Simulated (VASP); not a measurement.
# Electron bands of MnO₂ by spin

MnO₂ (space group P4₂/mnm, No. 136); a = 4.452 Å and c = 2.895 Å. Computed with PBE+U in VASP (5 × 5 × 7 k-points). The cell of 6 atoms carries a moment of 6.00 μB. Zero is the Fermi level, the same for both spins.

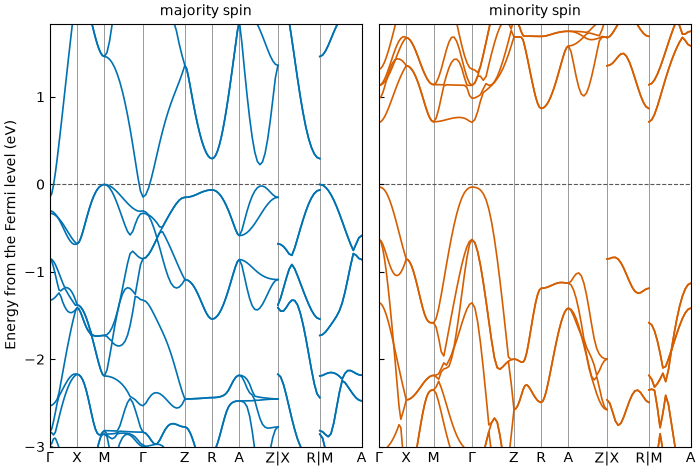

One majority band crosses the Fermi level. The minority spin has a gap of 0.74 eV at the Fermi level on these lines, from −0.03 to 0.71 eV. So on these lines only one spin has states at the Fermi level, the mark of a half-metal. The bands are those of this one magnetic state; whether another order of the moments lies lower isn't tested here.

Run time: 6.2 min on 2 MPI ranks of AMD EPYC 7R43 (Zen 3), shared host (VASP, SCF and bands, PBE+U, spin-polarised, MnO2, 6 atoms, k-mesh 5×5×7, cutoff 520 eV).
